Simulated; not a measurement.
# TaCo: a trial structure relaxed

Aim: relax TaCo from this start, structure listed in a database for this formula (Pm-3m, No. 221), and see where it ends.

Program: an electronic-structure code. Level of theory: DFT r2SCAN, scalar-relativistic, plane waves, PAW. These are calculated values, not measurements.

### Step 1. Starting point

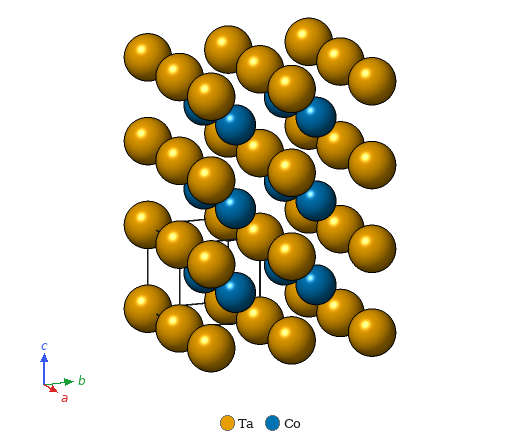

The starting structure, seen slightly off an axis (tantalum amber, cobalt blue). 2×2×3 cells are drawn. Atoms on the faces are drawn again on the opposite ones.

Structure file:

```
Ta Co
1.0
     3.06840    0.00000    0.00000
     0.00000    3.06840    0.00000
     0.00000    0.00000    3.06840
Ta Co
1 1
Direct
  0.00000 0.00000 0.00000
  0.50000 0.50000 0.50000
```

### Step 2. Quick check of gap, pressure and forces

input.yaml reads:

```yaml
crystal:
  lattice:
    - [3.068399, 0.0, 0.0]
    - [0.0, 3.068399, 0.0]
    - [0.0, 0.0, 3.068399]
  atoms:
    - { symbol: Ta, position: [0.0, 0.0, 0.0] }
    - { symbol: Co, position: [0.5, 0.5, 0.5], spin: 3.0 }
basis:
  ecutwfc: 500
kpoints:
  mp_grid: { grid: [6, 6, 6] }
hamiltonian:
  xc: r2scan
scf:
  occupations: { method: gaussian, width: 0.1 }
  lower_state_search: "off"
output:
  forces: true
  stress: true
  eigenvalues: true
  populations: true
magnetization:
  spin_polarized: true
```

The run is started by

```bash
> dft run input.yaml --threads 1 --pin off --max-ram 2560MiB --backend cpu --events-out ev --progress --plain --runs-dir out
```

Standard output, cut to the lines that bear on the results:

```text
[...]
this state was not tested for a lower state beside it, because the mixer in use, unlike msr1, does not test its closes by its own steps (another_mixer; see scf.mixing.algorithm and scf.lower_state_search)
SCF converged after 14 iterations
Magnetization: 1.9165 μB (15.9582 up, 14.0418 down)
Absolute magnetization: 2.0041 μB (∫|ρ↑−ρ↓|, with the PAW one-centre terms)
Spin contamination: 0.0606 ħ² per cell (⟨S²⟩ above its minimum at these occupations)
Per-site moments (μB) at R_I (Å): [(0.20158321617725208, 1.0961409867155418), (1.6916812795035383, 1.0961409867155418)]
Free energy (F): -15076.314861 eV
[...]
E sigma→0 (E₀):  -15076.314194 eV
Entropy (-TS):   -0.001333 eV (-0.666 meV/atom)
Fermi energy:    19.149131 eV
[...]
--- Forces (eV/Å), atoms counted from 1 ---
  atom   1  Ta    -0.00000000     0.00000000     0.00000000
  atom   2  Co     0.00000000     0.00000000     0.00000000
[...]
--- Stress (GPa, compression-positive) ---
        0.222341       0.000000       0.000000
       -0.000000       0.222341       0.000000
        0.000000       0.000000       0.222341
  P = ⅓ Tr σ = 0.2223 GPa (2.223 kbar)
--- Band table (eV; the first three rows and the last of 40) ---
  k-point 0 ↑: bands = ["-81.1941", "-50.7201", "-42.9984", "-42.9984", "-42.9984", "-16.4045", "-16.4045", "-16.4045", "9.7071", "13.4384", "13.4384", "16.3377", "16.3377", "16.3377", "18.4999", "18.4999", "23.4101", "23.4101", "23.4101", "27.3733", "27.3733"]
[...]
--- Löwdin populations: 2 sites ---
  site symbol       q [e]    m [muB]
     0     Ta     13.0435     0.3371
     1     Co     16.5870     1.6247
  spilling = 0.012320 (of n_electrons = 30.000000)
```

It took 8 s on 1 thread of Arm Neoverse V1, shared host; peak memory 0.36 GiB.

By site:

| atom | moment in the atom's sphere (μB) | Löwdin electrons |
| --- | --- | --- |
| Ta1 | 0.20 | 13.04 |
| Co2 | 1.69 | 16.59 |

The Löwdin counts miss 0.37 of the 30 electrons, which the atomic orbitals do not span, so they are no charges.

The probe gives pressure 0.2 GPa, largest force 0.00 eV/Å, gap on this mesh none (metal). By this gap the next run takes a mesh of 18×18×18.

### Step 3. The relaxation

input.yaml reads:

```yaml
crystal:
  lattice:
    - [3.068399, 0.0, 0.0]
    - [0.0, 3.068399, 0.0]
    - [0.0, 0.0, 3.068399]
  atoms:
    - { symbol: Ta, position: [0.0, 0.0, 0.0], spin: 0.22 }
    - { symbol: Co, position: [0.5, 0.5, 0.5], spin: 1.86 }
basis:
  ecutwfc: 500
kpoints:
  mp_grid: { grid: [18, 18, 18] }
hamiltonian:
  xc: r2scan
scf:
  occupations: { method: gaussian, width: 0.1 }
output:
  forces: true
  stress: true
  eigenvalues: true
  populations: true
magnetization:
  spin_polarized: true
relax:
  adjacent_minimum: "off"
  f_tol: 0.01
  max_steps: 80
  cell: { stress_tol: 0.05 }
```

The run is started by

```bash
> dft run input.yaml --threads 1 --pin off --max-ram 2560MiB --backend cpu --events-out ev --progress --plain --runs-dir out
```

Standard output:

```text
Warning: RAYON_NUM_THREADS=1 ignored (pool sized by the plan → 1); use --threads N
Engine: dft, aarch64-unknown-linux-gnu
Pseudopotentials: kind: paw
Pseudopotential: Ta, paw, valence charge 13, recommended cutoff 500 eV (meta_gga), Ta.paw
Pseudopotential: Co, paw, valence charge 17, recommended cutoff 500 eV (meta_gga), Co.paw
Functional definition: r2SCAN
  parameter k0 = 0.174
  parameter k1 = 0.065
  parameter a1 = 4.9479
  exchange = r2scan_x(k0 = k0, k1 = k1, a1 = a1)
  correlation = r2scan_c
Crystal: 2 atoms, lattice volume = 28.889 Å³
Basis set: ecut = 500 eV, 739 PW (Γ), exchange–correlation on 96×96×96 points (64 copies of the dense FFT grid, shifted against one another)
Bands: 21, of which v1, the nominal top of the filled ones, is band 15 counted from 1 (14 counted from 0)
Symmetry: 48 space group operations
Space group: Pm-3m (ITA 221), of the structure as read, at distance tolerance 3.1e-5 Å
Magnetic group: BNS 221.92 (UNI 1594), of the structure as read, at distance tolerance 3.1e-5 Å
k-points: 220 of 5832
Non-local potential: Ta, projectors of the file, l = 0: 3, l = 1: 2, l = 2: 2, l = 3: 1
Non-local potential: Co, projectors of the file, l = 0: 3, l = 1: 2, l = 2: 3, l = 3: 1
PAW form: soft (Blöchl's): semilocal exchange-correlation on the pseudo side does not see the compensation charge
PAW frozen core: Ta, regenerated for the run's functional (the file was generated under x = pbe(κ = 0.804, μ = 0.2195149727645171), c = pbe(β = 0.06672455060314922))
PAW frozen core: Co, regenerated for the run's functional (the file was generated under x = pbe(κ = 0.804, μ = 0.2195149727645171), c = pbe(β = 0.06672455060314922))
PAW one-centre angular grid: Ta, 590 points (default); XC on 160 Gauss nodes
PAW one-centre angular grid: Co, 590 points (default); XC on 160 Gauss nodes
Initial density: superposition of atomic densities (chi_scale 0.1, normalization cell)
Starting moments: Σ|m| = 2.08 μB on 2 of 2 sites
Initial wavefunctions: pseudopotential atomic-orbital guess
Functional: x = r2scan, c = r2scan; τ floored in thin density (d = 2e-4 eV/Å³)
SCF iter   1: F=—  HF=-15075.487639 eV  |F-HF|=—  |Δ(HF+E_count)|=         —  Δρ=5.95e-2 (↑2.57e-2 ↓5.95e-2)  dr2=1.03e0  dr2_τ=1.32e-2  dr2_m=2.01e-1  M=1.909 μB ∫|m|=1.966 μB  β_m=1.00  ethr=3.10e-3  ⟨swp⟩=5.5  Hψ=36434  notcnv=0
Mixer restart at iter 1: flushing history
preconditioner: auto → none  [metal: Δε(μ)=0.039 eV  Ē_g=7.575 eV  σ=0.100 eV  W_gap=0.21  n_scr=6 (ndim 8)  ℏωp=25.8 eV  f_vac=0.000  D(μ)=0.90/eV (n_scr^D=6)  sad-step TF]
SCF iter   2: F=—  HF=-15075.498977 eV  |F-HF|=—  |Δ(HF+E_count)|=   1.13e-2  Δρ=2.33e-2 (↑1.85e-2 ↓2.33e-2)  dr2=5.04e-1  dr2_τ=5.50e-3  dr2_m=5.28e-3  M=1.890 μB ∫|m|=2.010 μB  β_m=1.00  ethr=3.10e-3  ⟨swp⟩=2.8  Hψ=20511  notcnv=0  defer=493  κ⁻¹=1.0e0(r=1)
SCF iter   3: F=—  HF=-15075.799243 eV  |F-HF|=—  |Δ(HF+E_count)|=   3.00e-1  Δρ=1.43e-2 (↑1.21e-2 ↓1.43e-2)  dr2=1.34e-1  dr2_τ=3.18e-3  dr2_m=8.62e-4  M=1.876 μB ∫|m|=2.026 μB  β_m=1.00  ethr=1.68e-3  ⟨swp⟩=2.9  Hψ=14554  notcnv=0  defer=493  κ⁻¹=1.7e-1(r=2)
SCF iter   4: F=—  HF=-15076.122261 eV  |F-HF|=—  |Δ(HF+E_count)|=         —  Δρ=1.12e-2 (↑6.04e-3 ↓1.12e-2)  dr2=3.17e-2  dr2_τ=4.99e-4  dr2_m=5.15e-3  M=1.858 μB ∫|m|=2.012 μB  β_m=1.00  ethr=4.48e-4  ⟨swp⟩=2.7  Hψ=18917  notcnv=0  defer=512
Mixer restart at iter 4: flushing history
SCF iter   5: F=—  HF=-15076.205691 eV  |F-HF|=—  |Δ(HF+E_count)|=   8.34e-2  Δρ=5.21e-3 (↑4.31e-3 ↓5.21e-3)  dr2=6.06e-3  dr2_τ=3.73e-4  dr2_m=8.30e-4  M=1.857 μB ∫|m|=2.004 μB  β_m=1.00  ethr=1.06e-4  ⟨swp⟩=2.2  Hψ=14536  notcnv=0  defer=512  κ⁻¹=1.0e0(r=1)
SCF iter   6: F=—  HF=-15076.250785 eV  |F-HF|=—  |Δ(HF+E_count)|=   4.51e-2  Δρ=4.71e-3 (↑3.04e-3 ↓4.71e-3)  dr2=8.54e-3  dr2_τ=7.34e-5  dr2_m=3.53e-4  M=1.854 μB ∫|m|=1.994 μB  β_m=1.00  ethr=2.02e-5  ⟨swp⟩=2.4  Hψ=14995  notcnv=0  defer=509  κ⁻¹=1.2e-1(r=2)
SCF iter   7: F=—  HF=-15076.285705 eV  |F-HF|=—  |Δ(HF+E_count)|=   3.49e-2  Δρ=1.53e-3 (↑1.33e-3 ↓1.53e-3)  dr2=1.51e-3  dr2_τ=1.06e-5  dr2_m=4.18e-6  M=1.852 μB ∫|m|=1.986 μB  β_m=1.00  ethr=2.02e-5  ⟨swp⟩=2.0  Hψ=17876  notcnv=0  defer=509  κ⁻¹=5.5e-3(r=3)
SCF iter   8: F=—  HF=-15076.290283 eV  |F-HF|=—  |Δ(HF+E_count)|=   4.58e-3  Δρ=7.37e-4 (↑4.39e-4 ↓7.37e-4)  dr2=2.58e-4  dr2_τ=2.12e-6  dr2_m=1.55e-5  M=1.850 μB ∫|m|=1.982 μB  β_m=1.00  ethr=5.05e-6  ⟨swp⟩=2.0  Hψ=15023  notcnv=0  defer=503  κ⁻¹=4.4e-4(r=4)
SCF iter   9: F=—  HF=-15076.290613 eV  |F-HF|=—  |Δ(HF+E_count)|=   3.31e-4  Δρ=1.78e-4 (↑1.63e-4 ↓1.78e-4)  dr2=2.37e-5  dr2_τ=6.71e-7  dr2_m=1.58e-7  M=1.849 μB ∫|m|=1.979 μB  β_m=1.00  ethr=8.60e-7  ⟨swp⟩=2.2  Hψ=13666  notcnv=0  defer=503  κ⁻¹=2.0e-4(r=5)
SCF iter  10: F=—  HF=-15076.290665 eV  |F-HF|=—  |Δ(HF+E_count)|=   5.18e-5  Δρ=6.26e-5 (↑6.26e-5 ↓4.52e-5)  dr2=4.45e-7  dr2_τ=2.01e-8  dr2_m=5.26e-7  M=1.849 μB ∫|m|=1.978 μB  β_m=1.00  ethr=7.89e-8  ⟨swp⟩=2.0  Hψ=15382  notcnv=0  defer=503  κ⁻¹=3.1e-5(r=6)
SCF iter  11: F=—  HF=-15076.290669 eV  |F-HF|=—  |Δ(HF+E_count)|=   3.62e-6  Δρ=2.36e-5 (↑2.36e-5 ↓1.71e-5)  dr2=1.47e-7  dr2_τ=4.29e-9  dr2_m=3.41e-8  M=1.849 μB ∫|m|=1.978 μB  β_m=1.00  ethr=1.48e-9  ⟨swp⟩=2.1  Hψ=15893  notcnv=0  defer=503  κ⁻¹=3.1e-6(r=7)
SCF iter  12: F=—  HF=-15076.290671 eV  |F-HF|=—  |Δ(HF+E_count)|=   2.55e-6  Δρ=1.20e-5 (↑1.20e-5 ↓1.03e-5)  dr2=2.66e-8  dr2_τ=8.14e-10  dr2_m=2.22e-8  M=1.849 μB ∫|m|=1.978 μB  β_m=1.00  ethr=4.89e-10  ⟨swp⟩=2.4  Hψ=16291  notcnv=0  defer=503  κ⁻¹=2.9e-7(r=8)
SCF iter  13: F=—  HF=-15076.290672 eV  |F-HF|=—  |Δ(HF+E_count)|=   3.33e-7  Δρ=5.75e-6 (↑5.49e-6 ↓5.75e-6)  dr2=1.32e-8  dr2_τ=3.11e-10  dr2_m=3.51e-9  M=1.849 μB ∫|m|=1.978 μB  β_m=1.00  ethr=8.86e-11  ⟨swp⟩=2.0  Hψ=15882  notcnv=0  defer=503  κ⁻¹=6.4e-7(r=8)
SCF iter  14: F=—  HF=-15076.290672 eV  |F-HF|=—  |Δ(HF+E_count)|=   1.64e-7  Δρ=3.63e-6 (↑2.47e-6 ↓3.63e-6)  dr2=1.65e-9  dr2_τ=3.80e-11  dr2_m=1.81e-9  M=1.849 μB ∫|m|=1.978 μB  β_m=1.00  ethr=4.39e-11  ⟨swp⟩=2.1  Hψ=15929  notcnv=0  defer=503  κ⁻¹=7.2e-8(r=8)
SCF iter  15: F=-15076.290672 eV  HF=-15076.290672 eV  |F-HF|=1.43e-9  |Δ(HF+E_count)|=   1.96e-8  Δρ=2.39e-6 (↑1.47e-6 ↓2.39e-6)  dr2=3.47e-9  dr2_τ=9.77e-12  dr2_m=7.82e-11  M=1.849 μB ∫|m|=1.978 μB  ethr=5.49e-12  ⟨swp⟩=7.3  Hψ=35521  notcnv=0
SCF 1 converged in 15 iterations: F = -15076.290672 eV  dr2 = 3.47e-9
relax step   1: F+E_penalty+E_count = -15076.29067191 eV  Δ(F+E_penalty+E_count) = +0.000e0 eV  max|allowed force component| = 4.470e-30 eV/Å  Δτ_max = 0.0000 Å  P = +0.530 GPa  Ω = 28.889 Å³  (15 SCF iters, dr2 threshold 1.00e-7 eV, accepted)
[... 19 lines left out ...]
relax step   2: F+E_penalty+E_count = -15076.29063560 eV  Δ(F+E_penalty+E_count) = +3.631e-5 eV  max|allowed force component| = 1.420e-29 eV/Å  Δτ_max = 0.0000 Å  P = -0.437 GPa  Ω = 29.016 Å³  energy of the carried Pulay correction = -7.135e-5 eV  (10 SCF iters, dr2 threshold 2.00e-7 eV, accepted)
[... 14 lines left out ...]
relax step   3: F+E_penalty+E_count = -15076.29074661 eV  Δ(F+E_penalty+E_count) = -1.110e-4 eV  max|allowed force component| = 2.491e-29 eV/Å  Δτ_max = 0.0000 Å  P = -0.001 GPa  Ω = 28.958 Å³  energy of the carried Pulay correction = -3.907e-5 eV  (10 SCF iters, dr2 threshold 2.00e-7 eV, accepted)
[... 16 lines left out ...]
relax step   4: F+E_penalty+E_count = -15076.29078704 eV  Δ(F+E_penalty+E_count) = -4.044e-5 eV  max|allowed force component| = 1.486e-29 eV/Å  Δτ_max = 0.0000 Å  P = -0.001 GPa  Ω = 28.958 Å³  stress off target by 6.89e-4 GPa  SCF on the basis re-selected at this cell (its energy is not comparable with the rows above)  (12 SCF iters)
basis re-selected at this cell: Δ(F+E_penalty+E_count) = -4.044e-5 eV, ΔP = +0.001 GPa vs the last step (what re-selecting the basis moved, of the pressure what is left beyond the Pulay correction that the steps carried, after the strain that the cell walked since its last selection, with what the two solves' SCF thresholds leave and, on support functions, any second-order correction that the steps lacked; it is no measure of the basis error at this ecutwfc). This SCF's stress stands 6.89e-4 GPa from its target on what of the cell is left free (relax.cell.stress_tol is 5.00e-2 GPa) and its largest allowed force component is 1.49e-29 eV/Å (relax.f_tol is 1.00e-2 eV/Å): within both
SCF converged after 12 iterations
Stability not checked: this state was not tested for a lower state beside it, because the mixer in use, unlike msr1, does not test its closes by its own steps (another_mixer; see scf.mixing.algorithm and scf.lower_state_search)
Magnetization: 1.8498 μB (15.9249 up, 14.0751 down)
Absolute magnetization: 1.9814 μB (∫|ρ↑−ρ↓|, with the PAW one-centre terms)
Spin contamination: 0.0932 ħ² per cell (⟨S²⟩ above its minimum at these occupations)
Per-site moments (μB) at R_I (Å): [(0.1717199266120449, 1.097015668987935), (1.6876354417608457, 1.097015668987935)]
Free energy (F): -15076.290787 eV
Harris-Foulkes:  -15076.290787 eV  (|F-HF|=1.82e-12)
Internal energy: -15076.288194 eV  (E = F + TS)
E sigma→0 (E₀):  -15076.289491 eV
Entropy (-TS):   -0.002593 eV (-1.296 meV/atom)
Fermi energy:    19.043173 eV
--- Per-component energies (eV) ---
  E_band       = -388.353218
  E_kinetic    = 821.087780
  E_local      = -3733.084104  (includes V_loc(G=0)·N_el)
  E_nonlocal   = 469.664623
  E_hartree    = 1554.108445
  E_xc         = -362.393184
  E_vxc        = -452.379665  (∫ρ·V_xc dr)
  E_paw        = -9946.843931  (= ΣΔE_a)
  E_vpaw       = -627.774487  (= ΣTr[D̂ρ^β])
  E_aug_tail   = 0.000112  (compensation charges beyond the density's cutoff)
  E_vtau       = 25.915508  (kinetic-family band-sum trace: ∫τ·v_τ [+ j·A + Jᵃ·Aᵃ] dr)
  E_ewald      = -3877.776450
  E_core_change = -1.051486  (= ΣΔE_core)
  E_smearing   = -0.002593  (= −TS)
  E_closure    = 0.000000  (closes the sum)
  Σ components = -15076.290787   (vs F -15076.290787, Δ=0.00e0)
--- Forces (eV/Å), atoms counted from 1 ---
  atom   1  Ta     0.00000000    -0.00000000    -0.00000000
  atom   2  Co    -0.00000000     0.00000000    -0.00000000
  max |Σ_I F_I| component: 2.92e-29 eV/Å
--- Stress (GPa, compression-positive) ---
       -0.000689       0.000000       0.000000
        0.000000      -0.000689      -0.000000
        0.000000      -0.000000      -0.000689
  P = ⅓ Tr σ = -0.0007 GPa (-0.007 kbar)
--- Band table (eV; the first three rows and the last of 440) ---
  k-point 0 ↑: bands = ["-81.2521", "-50.7924", "-43.0554", "-43.0554", "-43.0554", "-16.4699", "-16.4699", "-16.4699", "9.6935", "13.4068", "13.4068", "16.2818", "16.2818", "16.2818", "18.4396", "18.4396", "23.3605", "23.3605", "23.3605", "27.3313", "27.3313"]
  k-point 1 ↑: bands = ["-81.2521", "-50.7918", "-43.0558", "-43.0554", "-43.0554", "-16.4846", "-16.4688", "-16.4688", "9.7650", "13.4344", "13.4443", "16.2786", "16.2786", "16.2915", "18.4100", "18.4589", "23.1348", "23.1348", "23.3471", "27.0736", "27.6129"]
  k-point 2 ↑: bands = ["-81.2520", "-50.7899", "-43.0570", "-43.0553", "-43.0553", "-16.5268", "-16.4659", "-16.4659", "9.9759", "13.5160", "13.5516", "16.2701", "16.2701", "16.3197", "18.3224", "18.5083", "22.6000", "22.6000", "23.3082", "26.4299", "28.3150"]
  k-point 219 ↓: bands = ["-78.5137", "-50.6180", "-40.4040", "-40.4040", "-40.4040", "-16.6501", "-16.6501", "-16.6501", "15.5940", "15.5940", "15.5940", "16.5783", "16.5783", "16.5783", "20.2614", "20.2614", "24.9613", "25.1405", "25.1405", "27.5063", "27.5063"]
--- Relaxed structure (3 steps of the walk, 3 accepted, 1 SCFs on fresh bases) ---
  F+E_penalty+E_count = -15076.29078704 eV   max|allowed force component| = 1.486e-29 eV/Å   (the final SCF, on the basis selected at the relaxed cell)
  cell:  # Å, volume = 28.9584 Å³
    - [3.0708474753717407, -3.209883240645393e-35, 0.0]
    - [-3.209883240645393e-35, 3.0708474753717407, 3.209883240645393e-35]
    - [-3.209883240645393e-35, 3.209883240645393e-35, 3.0708474753717407]
  atoms:
    - { symbol: Ta, position: [-5.0670958851451265e-36, -6.538188238917654e-37, -6.538188238884949e-37] }
    - { symbol: Co, position: [0.5, 0.5, 0.5] }
--- Löwdin populations: 2 sites ---
  site symbol       q [e]    m [muB]
     0     Ta     13.0207     0.2842
     1     Co     16.5875     1.6293
  spilling = 0.013061 (of n_electrons = 30.000000)
```

It took 3.4 min on 1 thread of Arm Neoverse V1, shared host; peak memory 0.62 GiB.

Step by step:

```
step  E - E(step 1) (eV/cell)  largest force component (eV/Å)  pressure (GPa)  volume (Å³)
   1                   0.0000                          0.0000            0.53        28.89
   2                   0.0000                          0.0000           -0.44        29.02
   3                  -0.0001                          0.0000            0.00        28.96
   4                  -0.0001                          0.0000            0.00        28.96
```

Step 1 is the start. Step 4 repeats the geometry before it on a plane-wave basis chosen anew for that cell, so its energy need not be comparable with the rows above.

|  | before | after | change |
| --- | --- | --- | --- |
| a (Å) | 3.068 | 3.071 | +0.1 % |
| b (Å) | 3.068 | 3.071 | +0.1 % |
| c (Å) | 3.068 | 3.071 | +0.1 % |
| volume (Å³/atom) | 14.44 | 14.48 | +0.2 % |
| shortest distance (Å) | 2.657 | 2.659 | +0.1 % |
| space group (0.01 Å) | Pm-3m | Pm-3m | same |

Forces and stress were held to the start's 48 operations: a distortion of lower symmetry was not tested.

By site:

| atom | moment in the atom's sphere (μB) | Löwdin electrons |
| --- | --- | --- |
| Ta1 | 0.17 | 13.02 |
| Co2 | 1.69 | 16.59 |

The Löwdin counts miss 0.39 of the 30 electrons, which the atomic orbitals do not span, so they are no charges.

### Step 4. Results

Formation energies count from the elements, computed with the same settings in runs not shown here.

| quantity | value |
| --- | --- |
| cell | a = 3.071 Å, b = 3.071 Å, c = 3.071 Å, α = 90.00°, β = 90.00°, γ = 90.00° |
| space group | Pm-3m (No. 221) |
| volume | 14.48 Å³/atom |
| gap on the mesh | none (metal) |
| formation energy from the elements | -0.222 eV/atom |
| largest moment | 1.69 μB |

What this shows: The space group stayed Pm-3m, and from the first guess the volume went from 14.44 to 14.48 Å³/atom. With -0.22 eV/atom it lies under the elements, which doesn't yet make it stable against other compounds of them. The magnetic state reached may not be the lowest one. The runs treat Ta without spin-orbit coupling.
